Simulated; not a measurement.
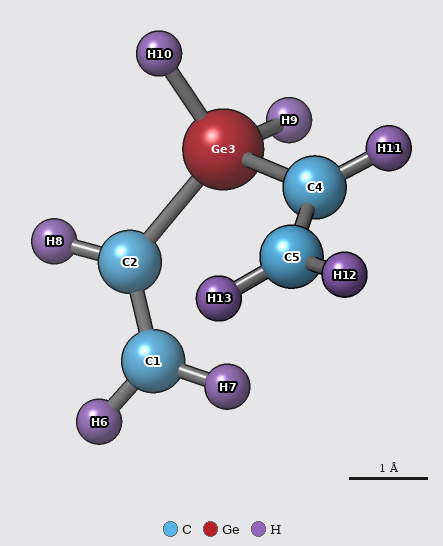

The structure as given in the input (ball-and-stick view, seen at a tilt; atoms are numbered from 1 in the order of the input). Sticks mark near contacts. Bond lengths as drawn: C–C 1.33 Å, C–Ge 1.94 Å, C–H 1.09 Å and Ge–H 1.54 Å.

## Molecular dynamics, with input and output: C4H8Ge (part 1 of 2)

C4H8Ge, SMILES C=[CH][GeH2][CH]=C, computed with RKS revPBE-d3bjatm/6-31G*.

The geometry comes from this level: PBE0-D4/def2-TZVP. Figures and captions count atoms from 1; the log counts them from 0 in places.

Input
```yaml
crystal:
  periodic: [false, false, false]
  atoms:
    - {symbol: C, position_ang: [-1.328524, -1.399377, 0.530457]}
    - {symbol: C, position_ang: [-0.031159, -1.589401, 0.322049]}
    - {symbol: Ge, position_ang: [1.300358, -0.174301, 0.373822]}
    - {symbol: C, position_ang: [0.542619, 1.519955, -0.203092]}
    - {symbol: C, position_ang: [-0.487752, 1.632250, -1.032644]}
    - {symbol: H, position_ang: [-2.037641, -2.222748, 0.509737]}
    - {symbol: H, position_ang: [-1.742766, -0.416154, 0.733981]}
    - {symbol: H, position_ang: [0.321155, -2.599461, 0.123623]}
    - {symbol: H, position_ang: [1.855597, -0.011800, 1.803666]}
    - {symbol: H, position_ang: [2.483441, -0.567387, -0.534296]}
    - {symbol: H, position_ang: [1.010215, 2.428036, 0.171952]}
    - {symbol: H, position_ang: [-0.868495, 2.601572, -1.343467]}
    - {symbol: H, position_ang: [-0.996650, 0.764017, -1.441086]}
basis:
  gaussian: {orbitals: "6-31G*"}
hamiltonian: {xc: {name: revPBE}, dispersion: d3bjatm}
md: {timestep: 1 fs, n_steps: 20, ensemble: nvt_nose_hoover, temperature: 700, initial_velocities: maxwell_boltzmann, seed: 84}
```

Hardware: 4 threads of Intel Xeon @ 2.90GHz, 15 GiB of memory available, shared host.

Launched with:
```bash
dft run in.yaml --threads 4 --pin off --events-out ev --progress --plain --max-ram 11315MiB
```

What the program printed
```
Functional definition: revPBE
  name "revPBE"
  cite "Zhang & Yang, Phys. Rev. Lett. 80, 890 (1998) doi:10.1103/PhysRevLett.80.890"
  cite "Perdew, Burke & Ernzerhof, Phys. Rev. Lett. 77, 3865 (1996) doi:10.1103/PhysRevLett.77.3865"
  parameter kappa = 1.245
  parameter beta = 0.06672455060314922
  exchange = pbe_x(kappa = kappa, mu = beta*pi^2/3)
  correlation = pbe_c(beta = beta)
1375 factors; their error is unknown
mean field evaluation 1: about -60771.5879 eV, gradient 6.5e1 eV
mean field evaluation 2: about -60758.5482 eV, gradient 9.5e1 eV
mean field evaluation 4: about -60781.7443 eV, gradient 2.9e0 eV
mean field evaluation 8: about -60781.7691 eV, gradient 1.3e-1 eV
mean field evaluation 16: about -60781.6902 eV, gradient 8.0e-4 eV
mean field -60781.69023910 eV, -2233.6859169776 hartree, gradient 6.3e-5 eV, S^2 0.000000; 0 other end points of the search recorded, 0 dependent functions left out
the calculation of the forces begins
reference -60781.69028287 eV, -2233.6859185860 hartree; 32, 32 occupied and 79, 79 virtual orbitals, 1375 factors
md step     0: t =     0.00 fs  T =   700.0 K  F+E_penalty+E_count = -60782.41056877 eV  E_kin = 0.995302 eV  conserved = -60781.41526678 eV  (29 SCF iters)
these checks for a lower state are left out or cut short: starts, cluster_reference, orbital_swaps, neighbouring_geometries, increment
1375 factors; their error is unknown
mean field -60781.66726191 eV, -2233.6850725814 hartree, gradient 7.4e-6 eV, S^2 0.000000; 0 other end points of the search recorded, 0 dependent functions left out
[... from here on the field's lines of each further geometry are left out, up to the last ...]
md step     1: t =     1.00 fs  T =   685.5 K  F+E_penalty+E_count = -60782.38448841 eV  E_kin = 0.974668 eV  conserved = -60781.40982064 eV  (32 SCF iters, 3 dispersion substeps)
md step     2: t =     2.00 fs  T =   576.8 K  F+E_penalty+E_count = -60782.22166748 eV  E_kin = 0.820124 eV  conserved = -60781.40155126 eV  (32 SCF iters, 3 dispersion substeps)
md step     3: t =     3.00 fs  T =   455.4 K  F+E_penalty+E_count = -60782.04413842 eV  E_kin = 0.647452 eV  conserved = -60781.39672504 eV  (32 SCF iters, 3 dispersion substeps)
md step     4: t =     4.00 fs  T =   375.1 K  F+E_penalty+E_count = -60781.92907762 eV  E_kin = 0.533275 eV  conserved = -60781.39590631 eV  (32 SCF iters, 3 dispersion substeps)
md step     5: t =     5.00 fs  T =   345.4 K  F+E_penalty+E_count = -60781.88976798 eV  E_kin = 0.491151 eV  conserved = -60781.39882377 eV  (33 SCF iters, 3 dispersion substeps)
md step     6: t =     6.00 fs  T =   335.1 K  F+E_penalty+E_count = -60781.88043917 eV  E_kin = 0.476421 eV  conserved = -60781.40437202 eV  (33 SCF iters, 3 dispersion substeps)
md step     7: t =     7.00 fs  T =   294.8 K  F+E_penalty+E_count = -60781.82443568 eV  E_kin = 0.419178 eV  conserved = -60781.40579436 eV  (33 SCF iters, 3 dispersion substeps)
md step     8: t =     8.00 fs  T =   228.9 K  F+E_penalty+E_count = -60781.72029732 eV  E_kin = 0.325427 eV  conserved = -60781.39560168 eV  (33 SCF iters, 3 dispersion substeps)
md step     9: t =     9.00 fs  T =   230.1 K  F+E_penalty+E_count = -60781.71738588 eV  E_kin = 0.327223 eV  conserved = -60781.39110896 eV  (32 SCF iters, 3 dispersion substeps)
md step    10: t =    10.00 fs  T =   328.9 K  F+E_penalty+E_count = -60781.87098156 eV  E_kin = 0.467684 eV  conserved = -60781.40455989 eV  (33 SCF iters, 3 dispersion substeps)
md step    11: t =    11.00 fs  T =   414.7 K  F+E_penalty+E_count = -60781.99881468 eV  E_kin = 0.589633 eV  conserved = -60781.41091996 eV  (32 SCF iters, 3 dispersion substeps)
md step    12: t =    12.00 fs  T =   415.2 K  F+E_penalty+E_count = -60781.99368399 eV  E_kin = 0.590383 eV  conserved = -60781.40561945 eV  (32 SCF iters, 3 dispersion substeps)
md step    13: t =    13.00 fs  T =   368.1 K  F+E_penalty+E_count = -60781.91985173 eV  E_kin = 0.523400 eV  conserved = -60781.39936411 eV  (32 SCF iters, 3 dispersion substeps)
md step    14: t =    14.00 fs  T =   336.7 K  F+E_penalty+E_count = -60781.87190663 eV  E_kin = 0.478731 eV  conserved = -60781.39667097 eV  (32 SCF iters, 3 dispersion substeps)
md step    15: t =    15.00 fs  T =   352.9 K  F+E_penalty+E_count = -60781.89507817 eV  E_kin = 0.501749 eV  conserved = -60781.39744551 eV  (32 SCF iters, 3 dispersion substeps)
md step    16: t =    16.00 fs  T =   408.2 K  F+E_penalty+E_count = -60781.97729554 eV  E_kin = 0.580339 eV  conserved = -60781.40181364 eV  (31 SCF iters, 3 dispersion substeps)
md step    17: t =    17.00 fs  T =   455.1 K  F+E_penalty+E_count = -60782.04991598 eV  E_kin = 0.647090 eV  conserved = -60781.40857504 eV  (32 SCF iters, 3 dispersion substeps)
md step    18: t =    18.00 fs  T =   433.3 K  F+E_penalty+E_count = -60782.01893744 eV  E_kin = 0.616102 eV  conserved = -60781.40954921 eV  (31 SCF iters, 3 dispersion substeps)
md step    19: t =    19.00 fs  T =   353.2 K  F+E_penalty+E_count = -60781.89155228 eV  E_kin = 0.502235 eV  conserved = -60781.39692965 eV  (32 SCF iters, 3 dispersion substeps)
the calculation of the forces begins
reference -60781.12674108 eV, -2233.6652088072 hartree; 32, 32 occupied and 79, 79 virtual orbitals, 1375 factors
1375 factors; their error is unknown
mean field evaluation 192: about -60781.2053 eV, gradient 9.8e-2 eV
mean field -60781.12669727 eV, -2233.6652071972 hartree, gradient 1.8e-5 eV, S^2 0.000000; 1 other end points of the search recorded, 0 dependent functions left out
the calculation of the forces begins
reference -60781.12674108 eV, -2233.6652088071 hartree; 32, 32 occupied and 79, 79 virtual orbitals, 1375 factors
md step    20: t =    20.00 fs  T =   326.5 K  F+E_penalty+E_count = -60781.84856413 eV  E_kin = 0.464264 eV  conserved = -60781.39273786 eV  (31 SCF iters, 3 dispersion substeps)
```

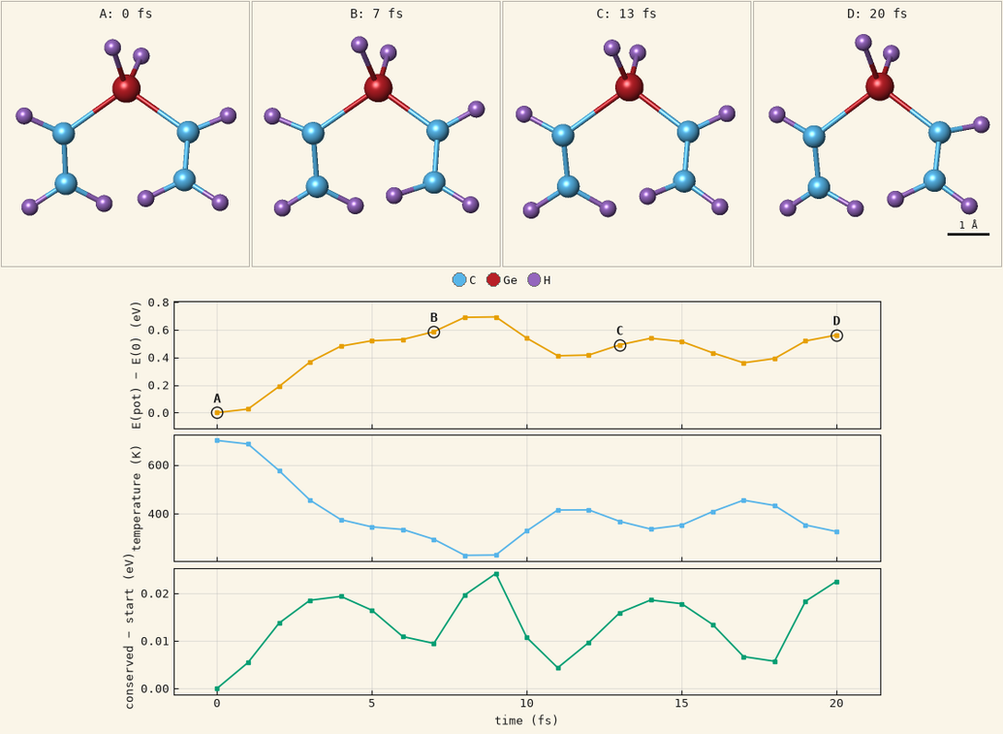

Frames of the molecular dynamics (ball-and-stick, seen at a tilt) above the curves, on which the letters mark them. The trajectory kept here has 21 frames over 20 fs. The temperature starts at 700 K, ranges from 229 to 700 K and averages 381 K over the second half. The potential energy ends 0.562 eV above its first value. The conserved quantity stays within 0.024 eV. After an unweighted best fit of the last frame on the first, the root-mean-square displacement is 0.20 Å, and H7 has moved furthest (0.47 Å).

```
Total energy: -60781.84860794 eV, -2233.6917369250 hartree
Atom 0 at    -1.417259    -1.370374     0.465170 Å, force     1.971546     1.810554    -0.834830 eV/Å
Atom 1 at    -0.125683    -1.629469     0.326510 Å, force     2.172905     1.652789     0.109248 eV/Å
Atom 2 at     1.346154    -0.158457     0.374054 Å, force    -0.107916    -1.443889    -0.751382 eV/Å
Atom 3 at     0.524722     1.501186    -0.209825 Å, force     1.169849     0.530389     1.495032 eV/Å
Atom 4 at    -0.531309     1.574316    -0.987957 Å, force    -1.682311    -0.747872    -1.124840 eV/Å
Atom 5 at    -2.083894    -2.091857     0.683674 Å, force    -2.745731    -2.858616     0.609605 eV/Å
Atom 6 at    -1.775890    -0.393300     0.264067 Å, force    -0.624560     1.235405     0.275138 eV/Å
Atom 7 at     0.284046    -2.612928     0.392848 Å, force     0.219529    -1.116967     0.267426 eV/Å
Atom 8 at     1.900377    -0.087690     1.845313 Å, force    -0.111532     0.078986    -0.213681 eV/Å
Atom 9 at     2.602301    -0.621583    -0.578294 Å, force    -0.784080     0.336746     0.588608 eV/Å
Atom 10 at     0.764745     2.468547     0.254628 Å, force     0.642401    -0.141630     0.072452 eV/Å
Atom 11 at    -1.010131     2.522218    -1.173052 Å, force    -0.354951     0.600384    -0.241811 eV/Å
Atom 12 at    -1.040529     0.696880    -1.409260 Å, force     0.234851     0.063724    -0.250962 eV/Å
Dipole moment:    -0.177023     0.065180     0.023274 e Å
```

Trajectory as extended XYZ (Å, eV, eV/Å), 21 frames, from step=0 to step=20
```
13
Properties=species:S:1:pos:R:3:forces:R:3 step=0 time_fs=0.0 energy=-60782.41057 temperature=700.0
C    -1.3285   -1.3994    0.5305   -0.7504   0.1460   0.1300
C    -0.0312   -1.5894    0.3220    0.8402  -0.0601  -0.1290
Ge    1.3004   -0.1743    0.3738   -0.0028   0.0000  -0.0013
C     0.5426    1.5200   -0.2031    0.6507  -0.1333   0.5301
C    -0.4878    1.6322   -1.0326   -0.6016   0.0272  -0.4877
H    -2.0376   -2.2227    0.5097   -0.2991  -0.2788  -0.0013
H    -1.7428   -0.4162    0.7340   -0.1660   0.3228   0.0615
H     0.3212   -2.5995    0.1236    0.1567  -0.3422  -0.0788
H     1.8556   -0.0118    1.8037    0.1229   0.0335   0.2648
H     2.4834   -0.5674   -0.5343    0.2339  -0.0813  -0.1575
H     1.0102    2.4280    0.1720    0.1844   0.2998   0.1547
H    -0.8685    2.6016   -1.3435   -0.1750   0.3424  -0.1394
H    -0.9967    0.7640   -1.4411   -0.1939  -0.2759  -0.1460
13
Properties=species:S:1:pos:R:3:forces:R:3 step=1 time_fs=1.0 energy=-60782.38449 temperature=685.5
C    -1.3361   -1.3947    0.5252   -1.4051  -0.5599   0.2531
C    -0.0285   -1.5927    0.3163    0.2119  -0.4008   0.0576
Ge    1.3022   -0.1712    0.3741    0.4539  -0.4620  -0.2208
C     0.5486    1.5130   -0.1980   -0.1403   0.0123  -0.1376
C    -0.5007    1.6276   -1.0328    0.4555   0.7555   0.1829
H    -2.0812   -2.2634    0.5291    0.8143   1.0410  -0.0054
H    -1.7568   -0.3933    0.7433    0.0814  -0.3416  -0.1757
H     0.3067   -2.6323    0.1721    0.1040   0.1435  -0.1159
H     1.8641   -0.0307    1.8124    0.0755   0.0469   0.1382
H     2.5077   -0.5912   -0.5542   -0.1605   0.0894   0.1605
H     1.0392    2.4080    0.1763    0.0619   0.3860   0.1625
H    -0.8783    2.6140   -1.3390   -0.0473  -0.0869  -0.0288
H    -0.9677    0.7649   -1.4662   -0.5052  -0.6234  -0.2705
13
Properties=species:S:1:pos:R:3:forces:R:3 step=2 time_fs=2.0 energy=-60782.22167 temperature=576.8
C    -1.3448   -1.3905    0.5202   -1.5004  -0.8887   0.3816
C    -0.0257   -1.5963    0.3105   -0.4227  -0.7408   0.2757
Ge    1.3041   -0.1682    0.3744    0.8364  -0.9096  -0.3458
C     0.5545    1.5061   -0.1931   -0.7794   0.2793  -0.6732
C    -0.5132    1.6236   -1.0328    1.2485   1.1526   0.6595
H    -2.1170   -2.2941    0.5483    1.4424   1.7905  -0.0602
H    -1.7701   -0.3737    0.7508    0.2656  -0.8324  -0.3719
H     0.2931   -2.6638    0.2196    0.0490   0.6452  -0.1838
H     1.8733   -0.0492    1.8224    0.0184   0.0621  -0.0093
H     2.5304   -0.6142   -0.5727   -0.4708   0.2395   0.4130
H     1.0687    2.3917    0.1823   -0.1208   0.3504   0.1190
H    -0.8886    2.6257   -1.3349    0.0609  -0.4695   0.0614
H    -0.9436    0.7598   -1.4939   -0.6271  -0.6787  -0.2659
13
Properties=species:S:1:pos:R:3:forces:R:3 step=3 time_fs=3.0 energy=-60782.04414 temperature=455.4
C    -1.3546   -1.3871    0.5155   -1.1614  -1.0400   0.4614
C    -0.0232   -1.6005    0.3050   -1.0476  -0.9300   0.5210
Ge    1.3061   -0.1653    0.3747    1.1119  -1.3309  -0.3921
C     0.5598    1.4993   -0.1887   -1.2403   0.6181  -1.0611
C    -0.5248    1.6206   -1.0323    1.7629   1.0600   0.8748
H    -2.1390   -2.3076    0.5670    1.6924   2.0853  -0.1268
H    -1.7809   -0.3620    0.7549    0.3568  -1.0610  -0.5030
H     0.2801   -2.6891    0.2652    0.0290   1.0129  -0.2856
H     1.8827   -0.0670    1.8323   -0.0400   0.0818  -0.1532
H     2.5487   -0.6348   -0.5871   -0.6816   0.3591   0.5870
H     1.0971    2.3787    0.1894   -0.3438   0.2317   0.0392
H    -0.8983    2.6328   -1.3301    0.1201  -0.7029   0.1082
H    -0.9255    0.7482   -1.5242   -0.5585  -0.3839  -0.0698
13
Properties=species:S:1:pos:R:3:forces:R:3 step=4 time_fs=4.0 energy=-60781.92908 temperature=375.1
C    -1.3655   -1.3844    0.5112   -0.5110  -1.1175   0.4709
C    -0.0216   -1.6055    0.2999   -1.6266  -0.8929   0.7669
Ge    1.3082   -0.1626    0.3749    1.2701  -1.7169  -0.3877
C     0.5641    1.4931   -0.1852   -1.5490   0.9530  -1.3224
C    -0.5349    1.6183   -1.0310    2.0934   0.5843   0.8881
H    -2.1448   -2.3012    0.5845    1.6486   2.0172  -0.1829
H    -1.7882   -0.3605    0.7541    0.3504  -1.0071  -0.5615
H     0.2673   -2.7047    0.3081    0.0552   1.1656  -0.4011
H     1.8918   -0.0841    1.8407   -0.0921   0.1065  -0.2734
H     2.5604   -0.6521   -0.5960   -0.7979   0.4454   0.6857
H     1.1223    2.3679    0.1968   -0.5663   0.0957  -0.0492
H    -0.9068    2.6332   -1.3244    0.1207  -0.7424   0.1061
H    -0.9128    0.7329   -1.5552   -0.3955   0.1090   0.2605
13
Properties=species:S:1:pos:R:3:forces:R:3 step=5 time_fs=5.0 energy=-60781.88977 temperature=345.4
C    -1.3767   -1.3827    0.5073    0.4280  -1.0824   0.3939
C    -0.0213   -1.6112    0.2954   -2.1235  -0.6091   0.9821
Ge    1.3106   -0.1601    0.3750    1.3109  -2.0570  -0.3585
C     0.5671    1.4876   -0.1827   -1.7491   1.2151  -1.4877
C    -0.5433    1.6166   -1.0291    2.3437  -0.0527   0.8222
H    -2.1349   -2.2754    0.6002    1.2963   1.5628  -0.2050
H    -1.7922   -0.3687    0.7479    0.2524  -0.6771  -0.5493
H     0.2551   -2.7092    0.3472    0.1248   1.0749  -0.5030
H     1.8999   -0.1002    1.8466   -0.1328   0.1352  -0.3557
H     2.5644   -0.6651   -0.5983   -0.8294   0.4979   0.7160
H     1.1419    2.3581    0.2038   -0.7464   0.0028  -0.1197
H    -0.9142    2.6265   -1.3176    0.0652  -0.5882   0.0608
H    -0.9038    0.7187   -1.5836   -0.2401   0.5777   0.6040
```

The run behind this (13 atoms in its input) needed 32 s of wall time on 4 threads of Intel Xeon Platinum 8375C. The machine was shared, so the time is rough. The program was a development build.
